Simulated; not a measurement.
# Zr3TiO8: further runs on a relaxed guess

The task, for Zr3TiO8: see whether it has a gap, which orbitals make up the states near it and how charge is shared, tighten the relaxation and compute its phonons.

Computed with an electronic-structure code (DFT PBE, scalar-relativistic, plane waves, PAW, unless a step's input says otherwise).

1 further run of the same task is left out (set aside as unsound or not needed). Runs told in other sessions of the task aren't counted.

## 1. The system as given

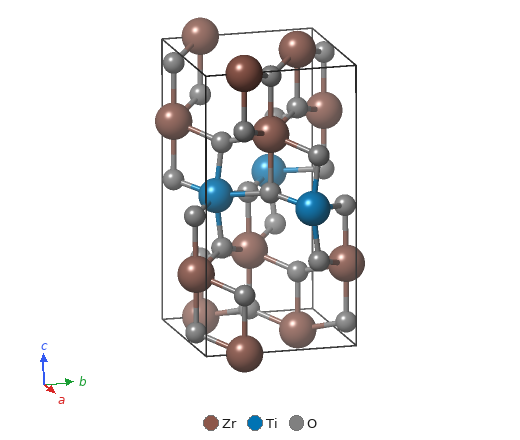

Start, viewed slightly off an axis; zirconium brown, titanium blue, oxygen grey. Atoms on the faces are drawn again on the opposite ones. The cell drawn here is the conventional one.

The space group C2 holds at a tolerance of 0.01 Å; at 0.001 Å the coordinates give P1. 

Coordinates:

```cif
data_structure
_symmetry_space_group_name_H-M 'C2'
_symmetry_Int_Tables_number 5
_cell_length_a 5.6483
_cell_length_b 5.6602
_cell_length_c 10.4550
_cell_angle_alpha 90.000
_cell_angle_beta 90.309
_cell_angle_gamma 90.000
_cell_volume 334.25
loop_
_atom_site_label
_atom_site_type_symbol
_atom_site_symmetry_multiplicity
_atom_site_Wyckoff_symbol
_atom_site_fract_x
_atom_site_fract_y
_atom_site_fract_z
_atom_site_occupancy
Zr1 Zr 2 a 0.50000 0.75467 0.00000 1
Zr2 Zr 4 c 0.75417 0.00492 0.26067 1
Ti1 Ti 2 b 0.50000 0.21142 0.50000 1
O1 O 4 c 0.50228 0.75488 0.20781 1
O2 O 4 c 0.50071 0.25105 0.68816 1
O3 O 4 c 0.74303 0.99925 0.46691 1
O4 O 4 c 0.25013 0.00443 0.94775 1
```

It is the end of an earlier relaxation with the same method, from a generated guess; it needn't be the stable form of this composition. At a tolerance of 0.02 Å it has space group C2 (No. 5); it has 13.93 Å³/atom, an uncorrected energy of -3.31 eV/atom over the elements.

## 2. Bands, states and charges

input.yaml reads:

```yaml
crystal:
  lattice:
    - [3.9987647171, -0.0007709379, -0.0155205411]
    - [0.009168843, 3.9974815568, -0.0134085932]
    - [0.0007611558, 0.0750026304, 10.4547671353]
  atoms:
    - { symbol: Zr, position: [0.2554322915, 0.2547651335, 1.0000520534] }
    - { symbol: Zr, position: [0.7590940551, 0.2516145371, 0.2606915503] }
    - { symbol: Zr, position: [0.2512618544, 0.7587377655, 0.7393132417] }
    - { symbol: Ti, position: [0.7114173264, 0.712276321, 0.500022307] }
    - { symbol: O, position: [0.2571540443, 0.2534565345, 0.2078294164] }
    - { symbol: O, position: [0.7517585537, 0.7512052051, 0.6881823017] }
    - { symbol: O, position: [0.7422778559, 0.257076615, 0.4669279607] }
    - { symbol: O, position: [0.2545606455, 0.7551552556, 0.9477721518] }
    - { symbol: O, position: [0.7514426243, 0.7520841728, 0.3117853446] }
    - { symbol: O, position: [0.2527490936, 0.2568480727, 0.7921164051] }
    - { symbol: O, position: [0.7558514638, 0.2538128437, 0.0522355871] }
    - { symbol: O, position: [0.2570001915, 0.7429675434, 0.5330716801] }
basis:
  ecutwfc: 420
kpoints:
  mp_grid: { grid: [6, 6, 4] }
  band_path:
    path:
      - [[0.0, 0.0, 0.0], [0.0, 0.0, -0.5]]
      - [[-0.5, 0.0, 0.0], [0.0, 0.0, 0.0], [0.0, 0.5, 0.0]]
      - [[0.5, 0.5, 0.5], [0.0, 0.0, 0.0], [0.5, 0.5, 0.0]]
      - [[0.0, 0.5, 0.5], [0.0, 0.0, 0.0], [0.5, 0.0, -0.5]]
    npoints: 10
hamiltonian:
  xc: pbe
scf:
  occupations: { method: gaussian, width: 0.02 }
  n_extra_bands: 30
output:
  forces: true
  stress: true
  eigenvalues: true
  populations: true
  dos: { projected: true, de: 0.02, nscf_kmesh: { grid: [9, 9, 6] } }
  bader: false
```

Launch:

```console
> dft run input.yaml --threads 4 --pin off --max-ram 8192MiB --backend cpu --events-out ev --progress --plain --runs-dir out
```

What it wrote:

```text
Warning: RAYON_NUM_THREADS=4 ignored (pool sized by the plan → 4); use --threads N
scf.n_extra_bands = 30 over 48 filled bands (N_el = 96.0): the run solves 78 bands
Engine: dft, aarch64-unknown-linux-gnu
Pseudopotentials: kind: paw
Pseudopotential: Zr, paw, valence charge 12, recommended cutoff 420 eV (normal), Zr.paw
Pseudopotential: Ti, paw, valence charge 12, recommended cutoff 420 eV (normal), Ti.paw
Pseudopotential: O, paw, valence charge 6, recommended cutoff 420 eV (normal), O.paw
Functional definition: PBE
  parameter kappa = 0.804
  parameter beta = 0.06672455060314922
  exchange = pbe_x(kappa = kappa, mu = beta*pi^2/3)
  correlation = pbe_c(beta = beta)
Crystal: 12 atoms, lattice volume = 167.123 Å³
Basis set: ecut = 420 eV, 3275 PW (Γ), exchange–correlation on 54×54×144 points (8 copies of the dense FFT grid, shifted against one another)
Bands: 78, of which v1, the nominal top of the filled ones, is band 48 counted from 1 (47 counted from 0)
Symmetry: 1 space group operations
Space group: P1 (ITA 1), of the structure as read, at distance tolerance 5.5e-5 Å
k-points: 76 of 144 (time reversal used)
Non-local potential: Zr, projectors of the file, l = 0: 3, l = 1: 2, l = 2: 2, l = 3: 2
Non-local potential: Ti, projectors of the file, l = 0: 3, l = 1: 2, l = 2: 3, l = 3: 1
Non-local potential: O, projectors of the file, l = 0: 2, l = 1: 2, l = 2: 1
PAW form: soft (Blöchl's): semilocal exchange-correlation on the pseudo side does not see the compensation charge
PAW one-centre angular grid: Zr, 590 points (default); XC on 64 Gauss nodes
PAW one-centre angular grid: Ti, 590 points (default); XC on 64 Gauss nodes
PAW one-centre angular grid: O, 110 points (default); XC on 64 Gauss nodes
Initial density: superposition of atomic densities (neutral atoms: chi_scale 0, normalization atom), corrected by the library's trained network
Initial wavefunctions: pseudopotential atomic-orbital guess
Functional: x = pbe(κ = 0.804, μ = 0.2195149727645171), c = pbe(β = 0.06672455060314922)
SCF iter   1: F=—  HF=-19610.617959 eV  |F-HF|=—  |Δ(HF+E_count)|=         —  Δρ=2.82e-3  dr2=1.72e-2  ethr=1.77e-3  ⟨swp⟩=5.7  Hψ=22490  notcnv=0  defer=1235
preconditioner: auto → Resta (q_TF=auto, 2.488 Å⁻¹)  ε∞=3.1  [insulator: Δε(μ)=2.832 eV  Ē_g=18.081 eV  σ=0.020 eV  W_gap=1.00  n_scr=48 (ndim 8)  ℏωp=26.0 eV  f_vac=0.125  D(μ)=0.00/eV (n_scr^D=0)  ε∞_Penn≈3.1]
SCF iter   2: F=—  HF=-19610.617894 eV  |F-HF|=—  |Δ(HF+E_count)|=   6.45e-5  Δρ=1.58e-3  dr2=2.54e-3  ethr=1.79e-5  ⟨swp⟩=2.0  Hψ=10249  notcnv=0  defer=1757
SCF iter   3: F=—  HF=-19610.619149 eV  |F-HF|=—  |Δ(HF+E_count)|=   1.25e-3  Δρ=7.06e-4  dr2=7.43e-4  ethr=2.64e-6  ⟨swp⟩=2.0  Hψ=6972  notcnv=0  defer=1757
SCF iter   4: F=—  HF=-19610.619422 eV  |F-HF|=—  |Δ(HF+E_count)|=   2.73e-4  Δρ=2.77e-4  dr2=1.17e-4  ethr=7.74e-7  ⟨swp⟩=2.0  Hψ=6011  notcnv=0  defer=1757
SCF iter   5: F=—  HF=-19610.619495 eV  |F-HF|=—  |Δ(HF+E_count)|=   7.37e-5  Δρ=1.72e-4  dr2=5.57e-5  ethr=1.22e-7  ⟨swp⟩=2.0  Hψ=7511  notcnv=0  defer=1757
SCF iter   6: F=—  HF=-19610.619667 eV  |F-HF|=—  |Δ(HF+E_count)|=   1.71e-4  Δρ=6.33e-5  dr2=5.06e-6  ethr=5.80e-8  ⟨swp⟩=2.1  Hψ=8201  notcnv=0  defer=1757
SCF iter   7: F=—  HF=-19610.619671 eV  |F-HF|=—  |Δ(HF+E_count)|=   4.83e-6  Δρ=2.04e-5  dr2=6.75e-7  ethr=5.27e-9  ⟨swp⟩=2.0  Hψ=6221  notcnv=0  defer=1757
SCF iter   8: F=-19610.619673 eV  HF=-19610.619673 eV  |F-HF|=4.04e-8  |Δ(HF+E_count)|=   1.04e-6  Δρ=7.83e-6  dr2=9.01e-8  ethr=1.04e-10  ⟨swp⟩=9.7  Hψ=30646  notcnv=0
SCF 1 converged in 8 iterations: F = -19610.619673 eV  dr2 = 9.01e-8
NSCF: frozen V_eff on 74 k-points
NSCF: frozen V_eff on 244 k-points
SCF converged after 8 iterations
Free energy (F): -19610.619673 eV
Harris-Foulkes:  -19610.619673 eV  (|F-HF|=4.04e-8)
Internal energy: -19610.619673 eV  (E = F + TS)
E sigma→0 (E₀):  -19610.619673 eV
Fermi energy:    8.415018 eV
--- Per-component energies (eV) ---
  E_band       = -746.647728
  E_kinetic    = 2678.439528
  E_local      = -6928.188608  (includes V_loc(G=0)·N_el)
  E_nonlocal   = 612.707129
  E_hartree    = 2516.556538
  E_xc         = -1178.459208
  E_vxc        = -1454.922717  (∫ρ·V_xc dr)
  E_paw        = -11167.511869  (= ΣΔE_a)
  E_vpaw       = -687.823472  (= ΣTr[D̂ρ^β])
  E_aug_tail   = 0.019889  (compensation charges beyond the density's cutoff)
  E_ewald      = -6144.183073
  E_smearing   = -0.000000  (= −TS)
  E_closure    = 0.000000  (closes the sum)
  Σ components = -19610.619673   (vs F -19610.619673, Δ=0.00e0)
--- Forces (eV/Å), atoms counted from 1 ---
  atom   1  Zr    -0.00089198     0.00230089    -0.00102875
  atom   2  Zr    -0.00011034    -0.00029432    -0.00487847
  atom   3  Zr     0.00010532     0.00026587     0.00360048
  atom   4  Ti     0.00162190    -0.00464890    -0.00445766
  atom   5  O      0.00256935    -0.00245250     0.00161925
  atom   6  O     -0.00073613    -0.00021535     0.00279228
  atom   7  O      0.00323789     0.00997383    -0.00065826
  atom   8  O     -0.00059272     0.00887781    -0.00434123
  atom   9  O      0.00008522    -0.00174592     0.00095848
  atom  10  O     -0.00023168    -0.00742772     0.00520225
  atom  11  O     -0.00283929    -0.00296391     0.00152526
  atom  12  O     -0.00220592    -0.00167248    -0.00032850
  max |Σ_I F_I| component: 1.16e-5 eV/Å
--- Stress (GPa, compression-positive) ---
       -0.012902       0.000226       0.003583
        0.000226       0.006442       0.018610
        0.003583       0.018609      -0.014345
  P = ⅓ Tr σ = -0.0069 GPa (-0.069 kbar)
--- Band table (eV; the first three rows and the last of 76) ---
  k-point 0: bands = ["-49.2485", "-40.4365", "-40.4272", "-40.3642", "-25.5788", "-25.4799", "-25.4705", "-18.8934", "-18.6728", "-18.5655", "-18.5647", "-18.5461", "-18.5446", "-18.4225", "-18.4213", "-18.3727", "-10.1000", "-9.6612", "-9.6446", "-9.3971", "-9.3450", "-9.2008", "-9.1950", "-8.8277", "3.0808", "3.4246", "3.5494", "3.5819", "3.6410", "3.6886", "3.6902", "4.1064", "5.0846", "5.0895", "5.1958", "5.2524", "5.2561", "5.5086", "5.7402", "5.9226", "5.9498", "5.9811", "6.2185", "6.2241", "6.2852", "6.3713", "6.5486", "6.6469", "9.8287", "10.6943", "10.6965", "10.9654", "11.0162", "11.4153", "11.8900", "12.1508", "12.6827", "13.0170", "13.0251", "13.1706", "13.1796", "13.2648", "13.2684", "13.6835", "13.9666", "14.8833", "15.2182", "15.2552", "15.4995", "16.1779", "16.5141", "17.4794", "19.0373", "21.1339", "21.1384", "21.3777", "21.5101", "21.8783"]
  k-point 1: bands = ["-49.2485", "-40.4366", "-40.4271", "-40.3642", "-25.5788", "-25.4799", "-25.4705", "-18.8969", "-18.6660", "-18.5656", "-18.5649", "-18.5460", "-18.5444", "-18.4225", "-18.4214", "-18.3760", "-10.0711", "-9.7764", "-9.5543", "-9.3984", "-9.3727", "-9.2170", "-9.1411", "-8.8403", "3.1267", "3.3629", "3.5720", "3.6030", "3.6478", "3.6934", "3.7063", "3.9968", "5.0736", "5.0952", "5.2358", "5.2566", "5.2967", "5.5374", "5.7368", "5.8634", "5.9769", "6.0036", "6.1414", "6.1670", "6.3645", "6.4239", "6.5253", "6.6305", "9.8301", "10.6511", "10.7364", "10.9037", "11.0898", "11.3963", "11.8892", "12.1925", "12.7692", "13.0158", "13.0225", "13.1716", "13.1809", "13.2616", "13.2688", "13.6709", "13.9378", "14.6930", "15.0615", "15.1822", "15.7148", "16.3100", "16.5433", "17.3579", "19.3960", "21.1347", "21.1725", "21.1795", "21.4719", "21.8835"]
  k-point 2: bands = ["-49.2485", "-40.4366", "-40.4270", "-40.3642", "-25.5788", "-25.4799", "-25.4705", "-18.9003", "-18.6593", "-18.5657", "-18.5651", "-18.5460", "-18.5443", "-18.4226", "-18.4214", "-18.3793", "-10.0283", "-9.8543", "-9.5091", "-9.4151", "-9.3850", "-9.2215", "-9.1027", "-8.8552", "3.2270", "3.2547", "3.5737", "3.6071", "3.6962", "3.7168", "3.7555", "3.8309", "5.0685", "5.0904", "5.2411", "5.2547", "5.3805", "5.5910", "5.7422", "5.7652", "6.0256", "6.0503", "6.0727", "6.0958", "6.4523", "6.4632", "6.4720", "6.6082", "9.8315", "10.6300", "10.7603", "10.8634", "11.1410", "11.3726", "11.8898", "12.2169", "12.9409", "13.0137", "13.0194", "13.1758", "13.1784", "13.2584", "13.2628", "13.5480", "13.9504", "14.5038", "15.0493", "15.1078", "15.8174", "16.3472", "16.6707", "17.2263", "20.1586", "20.2807", "21.1973", "21.2132", "21.6069", "21.7498"]
  k-point 75: bands = ["-49.2468", "-40.4177", "-40.4154", "-40.3630", "-25.5796", "-25.5189", "-25.5127", "-18.9774", "-18.8956", "-18.8942", "-18.8548", "-18.8374", "-18.7866", "-18.4687", "-18.4663", "-18.3642", "-8.9718", "-8.8570", "-8.8488", "-8.7025", "-8.6521", "-8.3902", "-8.3851", "-8.3146", "2.9271", "2.9759", "3.1249", "3.1815", "3.2743", "3.3515", "3.3940", "3.4413", "3.4520", "3.4667", "3.7135", "3.8055", "4.2132", "4.4525", "4.4569", "4.5122", "5.2211", "5.6269", "5.6527", "5.6546", "6.3013", "6.3604", "6.4000", "6.9196", "10.6488", "10.7232", "11.2642", "11.6879", "11.8411", "11.9053", "11.9077", "11.9686", "12.3268", "13.5250", "13.8166", "13.9032", "13.9109", "14.0629", "15.2055", "15.2190", "15.2703", "16.0960", "16.1041", "16.1251", "18.0573", "18.0681", "18.3028", "18.3129", "18.6527", "18.7349", "18.8329", "18.8818", "21.2042", "21.2104"]
--- Löwdin populations: 12 sites ---
  site symbol       q [e]
     0     Zr     10.5258
     1     Zr     10.5223
     2     Zr     10.5223
     3     Ti     10.6466
     4      O      6.6857
     5      O      6.6626
     6      O      6.6582
     7      O      6.6886
     8      O      6.6627
     9      O      6.6856
    10      O      6.6888
    11      O      6.6569
  spilling = 0.004104 (of n_electrons = 96.000000)
```

Wall time 2.5 min (4 threads of Arm Neoverse V2, shared host); peak memory 2 GiB.

Per atom:

```
atom  Löwdin electrons
 Zr1             10.53
 Zr2             10.52
 Zr3             10.52
 Ti4             10.65
  O5              6.69
  O6              6.66
  O7              6.66
  O8              6.69
  O9              6.66
 O10              6.69
 O11              6.69
 O12              6.66
```

The Löwdin counts miss 0.39 of the 96 electrons, which the atomic orbitals do not span, so they are no charges.

bands.tsv at the labelled points (eV, zero at the valence-band top; the bands nearest the gap):

| point | band 45 | band 46 | band 47 | band 48 | band 49 | band 50 | band 51 | band 52 |
| --- | --- | --- | --- | --- | --- | --- | --- | --- |
| Γ | -0.72 | -0.63 | -0.45 | -0.35 | 2.83 | 3.69 | 3.70 | 3.96 |
| X | -0.55 | -0.54 | -0.53 | -0.39 | 2.83 | 3.63 | 3.76 | 3.86 |
| Y | -0.91 | -0.87 | -0.77 | -0.66 | 3.42 | 3.71 | 4.01 | 4.72 |
| Γ | -0.72 | -0.63 | -0.45 | -0.35 | 2.83 | 3.69 | 3.70 | 3.96 |
| Z | -0.92 | -0.87 | -0.77 | -0.66 | 3.42 | 3.71 | 4.01 | 4.72 |
| R2 | -0.70 | -0.64 | -0.60 | -0.08 | 3.65 | 3.72 | 4.26 | 4.69 |
| Γ | -0.72 | -0.63 | -0.45 | -0.35 | 2.83 | 3.69 | 3.70 | 3.96 |
| T2 | -0.56 | -0.44 | -0.43 | 0.00 | 3.64 | 3.70 | 4.21 | 4.62 |
| U2 | -0.90 | -0.79 | -0.77 | -0.66 | 3.42 | 3.70 | 4.00 | 4.62 |
| Γ | -0.72 | -0.63 | -0.45 | -0.35 | 2.83 | 3.69 | 3.70 | 3.96 |
| V2 | -0.90 | -0.79 | -0.77 | -0.67 | 3.41 | 3.70 | 4.00 | 4.61 |

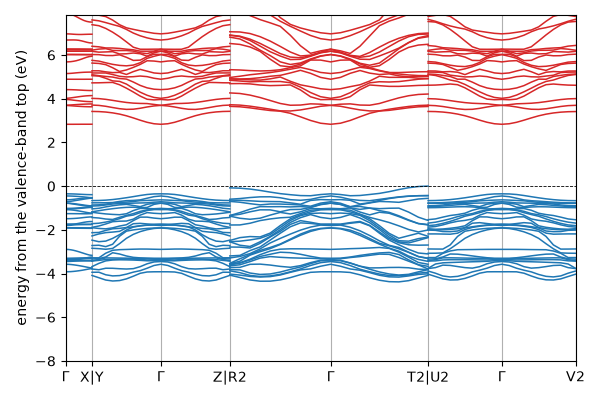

Bands along the path; filled bands blue, empty bands red. Deeper bands lie below the window drawn.

States per cell in windows of 1 eV, from dos.tsv and pdos.tsv (zero at the valence-band top):

```csv
from,to,total,Zr 4d,Ti 3d,O 2p
-4,-3,12.40,2.34,0.77,8.78
-3,-2,10.06,1.30,0.58,7.82
-2,-1,11.95,0.73,0.38,10.36
-1,0,9.88,0.26,0.12,9.28
0,1,0.01,0.00,0.00,0.01
1,2,0.00,0.00,0.00,0.00
2,3,0.10,0.00,0.09,0.01
3,4,5.49,0.44,4.17,0.73
4,5,6.16,4.50,0.71,0.67
5,6,10.20,6.79,1.15,1.49
6,7,6.80,3.06,1.25,1.56
7,8,4.45,2.17,0.08,0.57
```

A further 52 or so states lie below the table's range.

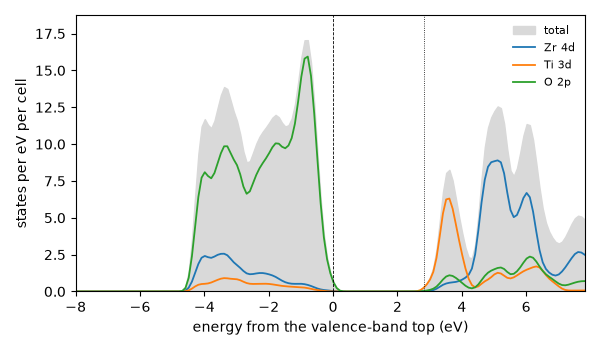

Total and projected density of states, smoothed over about 0.40 eV. The dotted line marks the lowest empty level found on the path.

(Continued in part 2 of 3.)
